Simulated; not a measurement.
# Nudged elastic band of CH$_{6}$Cl$_{2}$Si

CH$_{6}$Cl$_{2}$Si, computed with RKS SPW92 (LDA)/STO-3G.

Figures and captions count atoms from 1; the log counts them from 0 in places.

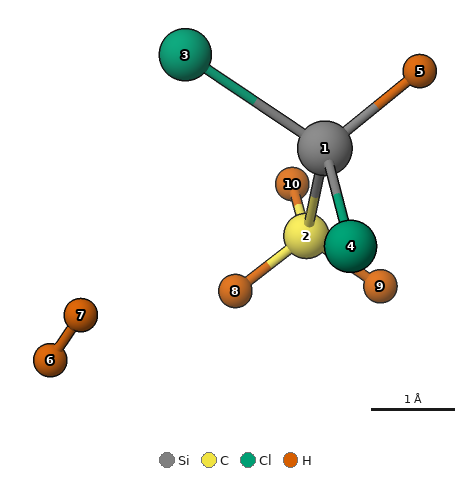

Fig. 1: The input geometry (ball-and-stick view, seen at a tilt; atoms are numbered from 1 in the order of the input). Bond lengths as drawn: Cl–Si 2.05 Å, C–H 1.09 Å, C–Si 1.85 Å, H–H 0.75 Å and H–Si 1.48 Å.

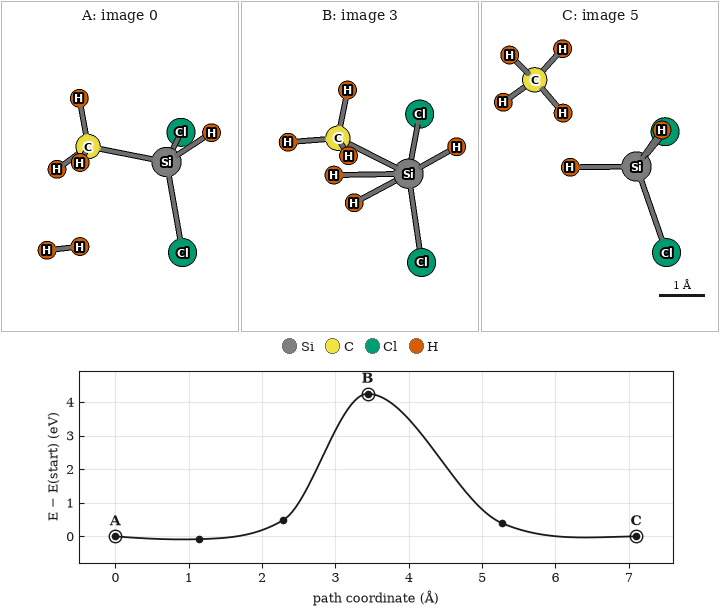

Fig. 2: Images of the last band (counted from 0; ball-and-stick, seen at a tilt) above the energy along the path; the line is a cubic interpolation that uses the forces. The highest image is number 3, 4.244 eV above the start and 4.242 eV above the end (the climbing image); the end lies 0.002 eV above the start. The path is 7.10 Å long. The band converged in 28 iterations. The end points carry forces over 0.1 eV/Å, so they aren't fully relaxed minima and the barriers are approximate.

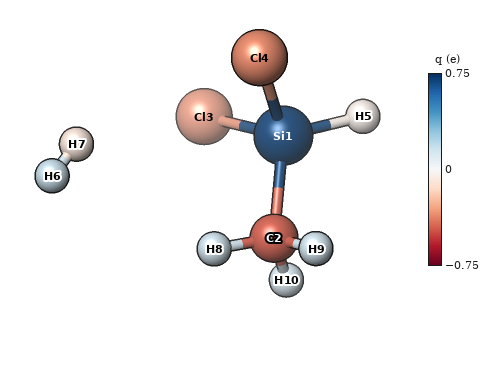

Fig. 3: Mulliken charges, as the colour of each atom (ball-and-stick view, seen at a tilt; atoms are numbered from 1 in the order of the input). By element: Si +0.71, C −0.45, Cl −0.35 and H −0.08 to +0.16 e.

The input and output of the run follow.

Input file:
```yaml
crystal:
  periodic: [false, false, false]
  atoms:
    - {symbol: Si, position_ang: [0.108122, 0.899711, -0.781622]}
    - {symbol: C, position_ang: [1.225658, -0.302785, 0.064215]}
    - {symbol: Cl, position_ang: [-1.279080, -0.110545, -1.902215]}
    - {symbol: Cl, position_ang: [-0.876192, 2.033516, 0.613323]}
    - {symbol: H, position_ang: [0.814288, 1.829367, -1.687027]}
    - {symbol: H, position_ang: [-2.131005, -1.633512, 1.733294]}
    - {symbol: H, position_ang: [-2.225406, -1.071855, 1.250599]}
    - {symbol: H, position_ang: [0.650209, -0.961296, 0.717623]}
    - {symbol: H, position_ang: [1.964191, 0.230800, 0.667130]}
    - {symbol: H, position_ang: [1.749114, -0.913303, -0.675318]}
basis:
  gaussian: {orbitals: STO-3G}
hamiltonian: {xc: lda}
neb:
  images: 4
  climbing: true
  max_iterations: 60
  initial_path: linear
  final_atoms:
    - {symbol: Si, position_ang: [-1.373849, 1.123167, -0.738855]}
    - {symbol: C, position_ang: [1.475622, -1.204814, 0.792012]}
    - {symbol: Cl, position_ang: [-2.421753, 0.724131, -2.444168]}
    - {symbol: Cl, position_ang: [-2.020385, 2.873951, 0.087056]}
    - {symbol: H, position_ang: [0.050872, 1.271413, -1.090485]}
    - {symbol: H, position_ang: [0.544669, -1.552936, 1.238711]}
    - {symbol: H, position_ang: [-1.618747, 0.034143, 0.225056]}
    - {symbol: H, position_ang: [2.304016, -1.803023, 1.170051]}
    - {symbol: H, position_ang: [1.637561, -0.158911, 1.052403]}
    - {symbol: H, position_ang: [1.421896, -1.307022, -0.291781]}
```

Launched with:
```bash
dft run in.yaml --threads 4 --pin off --events-out ev --progress --plain --max-ram 9574MiB
```

What the program printed:
```
Functional definition: SPW92
  name "SPW92"
  cite "Dirac, Proc. Camb. Phil. Soc. 26, 376 (1930) doi:10.1017/S0305004100016108"
  cite "Slater, Phys. Rev. 81, 385 (1951) doi:10.1103/PhysRev.81.385"
  cite "Perdew & Wang, Phys. Rev. B 45, 13244 (1992) doi:10.1103/PhysRevB.45.13244"
  exchange = slater_x
  correlation = pw_c
491 factors; integrals over basis functions are off by at most 1.1e-5 eV
mean field evaluation 1: about -33552.2987 eV, gradient 2.9e1 eV
mean field evaluation 2: about -33550.6771 eV, gradient 3.6e1 eV
mean field evaluation 4: about -33555.5164 eV, gradient 7.6e-1 eV
mean field evaluation 8: about -33555.4576 eV, gradient 4.6e-3 eV
mean field -33555.45758905 eV, -1233.1403216916 hartree, gradient 3.8e-5 eV, S^2 0.000000; 0 other end points of the search recorded, 0 dependent functions left out
the calculation of the forces begins
reference -33555.45761163 eV, -1233.1403225212 hartree; 30, 30 occupied and 8, 8 virtual orbitals, 491 factors
498 factors; integrals over basis functions are off by at most 2.0e-5 eV
mean field evaluation 16: about -33555.5421 eV, gradient 5.6e-1 eV
mean field -33555.45541956 eV, -1233.1402419641 hartree, gradient 2.5e-5 eV, S^2 0.000000; 0 other end points of the search recorded, 0 dependent functions left out
[... from here on the field's lines of each further geometry are left out, up to the last ...]
WARN: NEB end point (image 0): max|allowed force component| = 1.219e0 eV/Å (the criterion of neb.relax_end_points is 1.000e-2). That is over neb.f_tol: it is no minimum, so the barrier can be far off. Relax it first
WARN: NEB end point (image 5): max|allowed force component| = 1.212e0 eV/Å (the criterion of neb.relax_end_points is 1.000e-2). That is over neb.f_tol: it is no minimum, so the barrier can be far off. Relax it first
NEB iter   1: max|band force component| = 1.371e1 eV/Å  barrier→ = 12.9056 eV  barrier← = 12.9035 eV  Δτ_max = 0.2000 Å  (170 SCF iters)
NEB iter   2: max|band force component| = 6.087e0 eV/Å  barrier→ = 8.7479 eV  barrier← = 8.7458 eV  Δτ_max = 0.2000 Å  (135 SCF iters)
NEB iter   3: max|band force component| = 4.659e0 eV/Å  barrier→ = 7.0434 eV  barrier← = 7.0412 eV  Δτ_max = 0.2000 Å  (123 SCF iters)
NEB iter   4: max|band force component| = 3.356e0 eV/Å  barrier→ = 5.9483 eV  barrier← = 5.9461 eV  Δτ_max = 0.0993 Å  (93 SCF iters)
NEB iter   5: max|band force component| = 3.010e0 eV/Å  barrier→ = 5.4370 eV  barrier← = 5.4348 eV  Δτ_max = 0.1937 Å  (92 SCF iters)
NEB iter   6: max|band force component| = 1.961e0 eV/Å  barrier→ = 4.6422 eV  barrier← = 4.6401 eV  Δτ_max = 0.2000 Å  (90 SCF iters)
NEB iter   7: max|band force component| = 3.746e0 eV/Å  barrier→ = 2.9981 eV  barrier← = 2.9959 eV  Δτ_max = 0.1033 Å  (90 SCF iters)
NEB iter   8: max|band force component| = 1.023e0 eV/Å  barrier→ = 2.2948 eV  barrier← = 2.2926 eV  Δτ_max = 0.2000 Å  (89 SCF iters)
NEB iter   9: max|band force component| = 2.536e0 eV/Å  barrier→ = 1.8320 eV  barrier← = 1.8299 eV  Δτ_max = 0.0993 Å  (82 SCF iters)
NEB iter  10: max|band force component| = 9.479e-1 eV/Å  barrier→ = 1.7247 eV  barrier← = 1.7225 eV  Δτ_max = 0.1553 Å  (92 SCF iters)
NEB iter  11: max|band force component| = 8.244e-1 eV/Å  barrier→ = 1.6563 eV  barrier← = 1.6541 eV  Δτ_max = 0.0384 Å  (86 SCF iters)
NEB iter  12: max|band force component| = 1.970e0 eV/Å  barrier→ = 1.6564 eV  barrier← = 1.6542 eV  CI = image 3  Δτ_max = 0.1881 Å  (81 SCF iters)
NEB iter  13: max|band force component| = 2.413e0 eV/Å  barrier→ = 2.2907 eV  barrier← = 2.2885 eV  CI = image 3  Δτ_max = 0.1945 Å  (83 SCF iters)
NEB iter  14: max|band force component| = 2.854e0 eV/Å  barrier→ = 4.0673 eV  barrier← = 4.0651 eV  CI = image 3  Δτ_max = 0.1009 Å  (97 SCF iters)
NEB iter  15: max|band force component| = 2.299e0 eV/Å  barrier→ = 4.2255 eV  barrier← = 4.2234 eV  CI = image 3  Δτ_max = 0.2000 Å  (90 SCF iters)
NEB iter  16: max|band force component| = 8.375e-1 eV/Å  barrier→ = 4.3552 eV  barrier← = 4.3530 eV  CI = image 3  Δτ_max = 0.1468 Å  (90 SCF iters)
NEB iter  17: max|band force component| = 1.871e0 eV/Å  barrier→ = 4.4169 eV  barrier← = 4.4148 eV  CI = image 3  Δτ_max = 0.0654 Å  (90 SCF iters)
NEB iter  18: max|band force component| = 6.407e-1 eV/Å  barrier→ = 4.3356 eV  barrier← = 4.3334 eV  CI = image 3  Δτ_max = 0.0710 Å  (92 SCF iters)
NEB iter  19: max|band force component| = 3.329e-1 eV/Å  barrier→ = 4.2935 eV  barrier← = 4.2914 eV  CI = image 3  Δτ_max = 0.0707 Å  (92 SCF iters)
NEB iter  20: max|band force component| = 2.724e-1 eV/Å  barrier→ = 4.2747 eV  barrier← = 4.2726 eV  CI = image 3  Δτ_max = 0.0702 Å  (90 SCF iters)
NEB iter  21: max|band force component| = 3.495e-1 eV/Å  barrier→ = 4.2652 eV  barrier← = 4.2631 eV  CI = image 3  Δτ_max = 0.0357 Å  (86 SCF iters)
NEB iter  22: max|band force component| = 2.959e-1 eV/Å  barrier→ = 4.2598 eV  barrier← = 4.2576 eV  CI = image 3  Δτ_max = 0.0715 Å  (77 SCF iters)
NEB iter  23: max|band force component| = 1.252e-1 eV/Å  barrier→ = 4.2503 eV  barrier← = 4.2481 eV  CI = image 3  Δτ_max = 0.0712 Å  (92 SCF iters)
NEB iter  24: max|band force component| = 8.375e-2 eV/Å  barrier→ = 4.2467 eV  barrier← = 4.2445 eV  CI = image 3  Δτ_max = 0.0751 Å  (84 SCF iters)
NEB iter  25: max|band force component| = 2.382e-1 eV/Å  barrier→ = 4.2573 eV  barrier← = 4.2551 eV  CI = image 3  Δτ_max = 0.0375 Å  (82 SCF iters)
NEB iter  26: max|band force component| = 1.051e-1 eV/Å  barrier→ = 4.2451 eV  barrier← = 4.2429 eV  CI = image 3  Δτ_max = 0.0145 Å  (75 SCF iters)
NEB iter  27: max|band force component| = 6.598e-2 eV/Å  barrier→ = 4.2440 eV  barrier← = 4.2418 eV  CI = image 3  Δτ_max = 0.0053 Å  (68 SCF iters)
the calculation of the forces begins
reference -33551.31420563 eV, -1232.9880551593 hartree; 30, 30 occupied and 8, 8 virtual orbitals, 499 factors
these checks for a lower state are left out or cut short: stability, starts, cluster_reference, orbital_swaps, neighbouring_geometries, increment
502 factors; integrals over basis functions are off by at most 4.9e-5 eV
mean field evaluation 1152: about -33551.3502 eV, gradient 2.9e-1 eV
mean field -33551.29355145 eV, -1232.9872961320 hartree, gradient 9.1e-7 eV, S^2 0.000000; 0 other end points of the search recorded, 0 dependent functions left out
the calculation of the forces begins
reference -33551.29357305 eV, -1232.9872969260 hartree; 30, 30 occupied and 8, 8 virtual orbitals, 502 factors
NEB iter  28: max|band force component| = 4.045e-2 eV/Å  barrier→ = 4.2439 eV  barrier← = 4.2417 eV  CI = image 3  CI's point: of a kind that is not told: the force calls were inconclusive, a negative curvature could not be distinguished from the path's own, the only one lies far off the path, or fixed occupations may fill a level only in part  Δτ_max = 0.0000 Å  (831 SCF iters)
Total energy: -33551.21371877 eV, -1232.9843623353 hartree
Atom 0 at    -0.476535     0.681503    -0.507654 Å, force     0.009607     0.042199    -0.037795 eV/Å
Atom 1 at     0.785444    -0.665850     0.445925 Å, force     0.005434    -0.025549     0.023190 eV/Å
Atom 2 at    -1.251299    -0.374964    -2.201671 Å, force     0.001904    -0.000928    -0.002297 eV/Å
Atom 3 at    -0.764260     2.272891     0.896327 Å, force     0.001087    -0.001518    -0.000410 eV/Å
Atom 4 at     0.569444     1.373452    -1.263504 Å, force    -0.013217    -0.007842     0.009272 eV/Å
Atom 5 at    -0.590651    -0.569936     0.580119 Å, force     0.000856    -0.017107     0.011034 eV/Å
Atom 6 at    -1.602569    -0.106387     0.341773 Å, force    -0.013799    -0.001852     0.009365 eV/Å
Atom 7 at     0.598107    -1.488165     1.175627 Å, force     0.002978     0.009211    -0.007997 eV/Å
Atom 8 at     1.472858     0.024679     0.953860 Å, force     0.003756     0.004892     0.001933 eV/Å
Atom 9 at     1.259360    -1.147124    -0.420801 Å, force     0.001394    -0.001506    -0.006294 eV/Å
Dipole moment:     0.472580    -0.495019     0.348760 e Å
```

The last band as extended XYZ (Å, eV, eV/Å):
```
10
Properties=species:S:1:pos:R:3:forces:R:3 image=0 energy=-33555.45759
Si    0.1081    0.8997   -0.7816    1.2190   0.4399  -0.5715
C     1.2257   -0.3028    0.0642   -0.1020   0.0480  -0.0246
Cl   -1.2791   -0.1105   -1.9022   -0.6613  -0.5300  -0.5584
Cl   -0.8762    2.0335    0.6133   -0.4577   0.5578   0.7164
H     0.8143    1.8294   -1.6870   -0.2297  -0.3111   0.3016
H    -2.1310   -1.6335    1.7333   -0.0437   0.3249  -0.2806
H    -2.2254   -1.0719    1.2506    0.0656  -0.3058   0.2602
H     0.6502   -0.9613    0.7176   -0.1041  -0.1897   0.1783
H     1.9642    0.2308    0.6671    0.1817   0.1146   0.1437
H     1.7491   -0.9133   -0.6753    0.1323  -0.1487  -0.1650
10
Properties=species:S:1:pos:R:3:forces:R:3 image=1 energy=-33555.53995
Si    0.0226    0.8269   -0.6590    0.0149   0.0095  -0.0072
C     1.1473   -0.3862    0.1816    0.0098   0.0073  -0.0061
Cl   -1.4725   -0.2138   -1.6945    0.0010   0.0078   0.0120
Cl   -0.8717    2.0713    0.7631    0.0100   0.0029  -0.0059
H     0.6870    1.6883   -1.6263    0.0109   0.0082  -0.0125
H    -1.7694   -1.1118    1.3481   -0.0519  -0.0237   0.0348
H    -1.8892   -0.9738    0.6328   -0.0133  -0.0301  -0.0034
H     0.5857   -1.0342    0.8674   -0.0029   0.0149  -0.0071
H     1.9160    0.1504    0.7557    0.0125   0.0020  -0.0035
H     1.6441   -1.0173   -0.5690    0.0089   0.0014  -0.0013
10
Properties=species:S:1:pos:R:3:forces:R:3 image=2 energy=-33554.96698
Si   -0.1284    0.7037   -0.5809    0.5187   0.0620  -0.1316
C     0.9896   -0.5207    0.2883    0.1885   0.1284  -0.1396
Cl   -1.3973   -0.2666   -1.9491   -0.0849   0.1988   0.2485
Cl   -0.9662    2.0669    0.7845   -0.1578  -0.1960  -0.2142
H     0.6571    1.5585   -1.4340    0.2754   0.1839  -0.2014
H    -1.1388   -0.7876    0.8516   -0.7686  -0.2303   0.3181
H    -1.7937   -0.4826    0.6961   -0.2754  -0.3656   0.3556
H     0.5539   -1.2570    0.9824   -0.2222   0.2647  -0.1913
H     1.7170    0.0703    0.8593    0.2605  -0.0315  -0.0327
H     1.5067   -1.0849   -0.4982    0.2656  -0.0145  -0.0114
10
Properties=species:S:1:pos:R:3:forces:R:3 image=3 energy=-33551.21370
Si   -0.4765    0.6815   -0.5077    0.0096   0.0422  -0.0378
C     0.7854   -0.6659    0.4459    0.0054  -0.0255   0.0232
Cl   -1.2513   -0.3750   -2.2017    0.0019  -0.0009  -0.0023
Cl   -0.7643    2.2729    0.8963    0.0011  -0.0015  -0.0004
H     0.5694    1.3735   -1.2635   -0.0132  -0.0078   0.0093
H    -0.5907   -0.5699    0.5801    0.0009  -0.0171   0.0110
H    -1.6026   -0.1064    0.3418   -0.0138  -0.0019   0.0094
H     0.5981   -1.4882    1.1756    0.0030   0.0092  -0.0080
H     1.4729    0.0247    0.9539    0.0038   0.0049   0.0019
H     1.2594   -1.1471   -0.4208    0.0014  -0.0015  -0.0063
10
Properties=species:S:1:pos:R:3:forces:R:3 image=4 energy=-33555.06143
Si   -0.8198    0.9697   -0.6991   -0.2135   0.1576  -0.1021
C     0.9005   -1.0440    0.7504    0.0923  -0.1976   0.1537
Cl   -1.5909    0.4201   -2.5595   -0.2256   0.4369  -0.1850
Cl   -1.1542    2.8106    0.2266   -0.2531   0.2863  -0.3601
H     0.6160    0.9714   -0.9259   -0.0261  -0.2119   0.1874
H    -0.1749   -0.8485    0.7465    0.2525  -0.1714   0.1050
H    -1.5200    0.0586    0.1919    0.0542   0.0594  -0.0554
H     1.0697   -1.8764    1.4345    0.3197  -0.2176   0.1362
H     1.4394   -0.1524    1.0958   -0.0012  -0.0750   0.0551
H     1.2341   -1.3092   -0.2611    0.0008  -0.0667   0.0652
10
Properties=species:S:1:pos:R:3:forces:R:3 image=5 energy=-33555.45542
Si   -0.9632    1.3356   -0.9917    0.9014  -1.2116   0.8935
C     1.0352   -1.4331    1.0636   -0.0032   0.0287  -0.0242
Cl   -1.7605    1.0658   -2.8510   -0.4275  -0.1857  -1.0301
Cl   -1.3664    3.2214   -0.3235   -0.2044   1.0371   0.4029
H     0.5002    1.1762   -1.0838   -0.4534   0.0463   0.0306
H    -0.0105   -1.5633    1.3411   -0.2972  -0.0367   0.0787
H    -1.5907    0.3700   -0.0702    0.1973   0.2943  -0.2822
H     1.6439   -2.1646    1.5939    0.1662  -0.2032   0.1478
H     1.3624   -0.4287    1.3321    0.0899   0.2750   0.0777
H     1.1494   -1.5792   -0.0105    0.0309  -0.0441  -0.2947
```

Key numbers:

```csv
quantity,value
outcome,converged
"highest image above the start",4.244 eV
"highest image above the end",4.242 eV
dipole moment (one image of the band),3.69 D
hardware,"4 threads of AMD EPYC, 15 GiB of memory available, shared host"
wall time,25 s (CPU time 81 s)
peak memory,0.55 GiB
```
